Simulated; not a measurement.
# Which band structure is which?

WS₂ and WSe₂ in single layers of one structure, both computed with PBE and spin–orbit coupling. They differ in one element alone, S and Se, which stand in one column of the periodic table. Each panel has its zero at its own valence-band top.

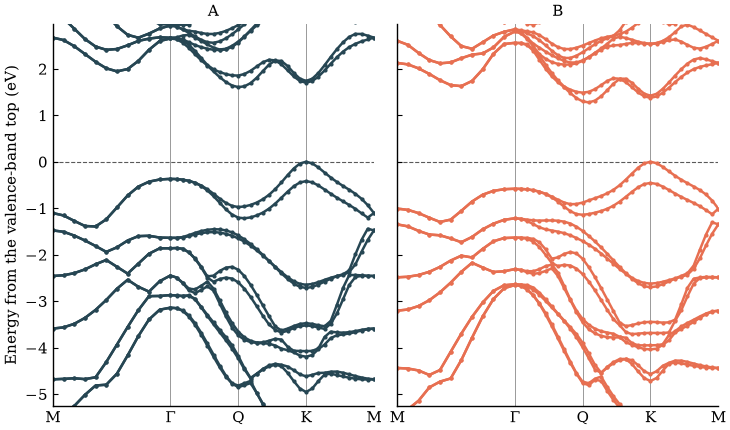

**Which panel shows which compound? The gap falls down the column in these runs.**

A is WS₂ and B is WSe₂.

```
compound  a (Å)  gap on the path (eV)      kind  valence top                              conduction bottom
     WS₂   3.15                  1.61  indirect            K                                              Q
    WSe₂   3.29                  1.28  indirect            K  between Q and K (about 9 % of the way from Q)
```

Both gaps are indirect on this path. Spin–orbit coupling is included.

Wall times of the underlying runs (SCF and bands, PBE, spin-orbit, 3 atoms), on shared hosts:

| formula | k-mesh | cutoff | hardware | wall time |
| --- | --- | --- | --- | --- |
| WS2 | 12×12×1 | 420 eV | 4 threads of Intel Xeon at 2.50GHz (Skylake/Cascade Lake) | 28 s |
| WSe2 | 18×18×1 | 600 eV | 4 threads of Arm Neoverse V1 | 1.7 min |
